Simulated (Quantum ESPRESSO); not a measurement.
# CaMn₂As₂: fixed-moment calculation

CaMn₂As₂ (space group P3̄m1, No. 164); a = 4.000 Å and c = 6.996 Å. The total spin moment was held at a series of values (the cell holds 5 atoms), computed with PBEsol in Quantum ESPRESSO (a plane-wave cutoff of 544 eV and 8 × 8 × 4 k-points). The second plot shows the slope dE/dM, which is the magnetic field needed to hold each moment (1 meV/μB is 17.3 T). Energies count from the state without a moment.

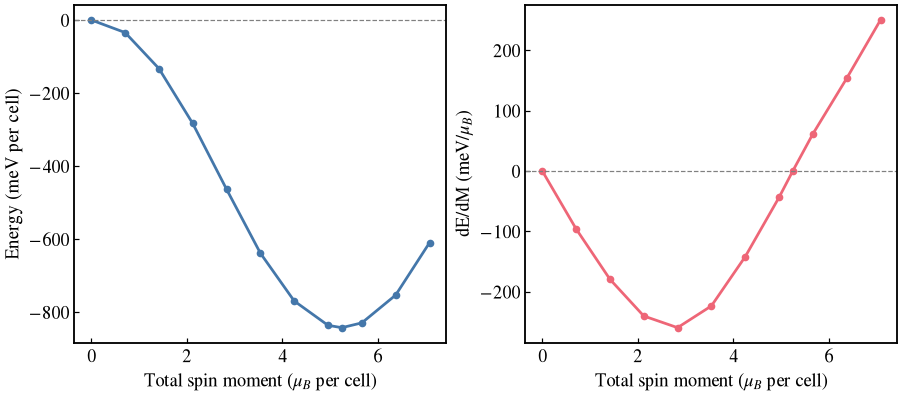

The energy falls as soon as a moment forms, so the state without spin is unstable, as by Stoner's criterion. A run with a free moment settles at 5.25 μB per cell, where the slope vanishes. The lowest point of the curve is 843 meV below the state without spin. Holding 7.09 μB would take about 4300 T. Only uniform moments are compared here, while the real crystal is an antiferromagnet below about 62 K (arXiv:1605.02052). The cell is a computed one from the Materials Project, not a measured one.

Measured cost of this study's runs, whether or not they are used above (Quantum ESPRESSO's pw.x, SCF, PBEsol, spin-polarised, CaMn2As2, 5 atoms, k-mesh 8×8×4, cutoff 544.2 eV): 12 runs, 76 to 91 s each, on 2 MPI ranks of Intel Xeon 6975P-C (Granite Rapids), shared host.

[This study's Quantum ESPRESSO runs used version 7.5.]
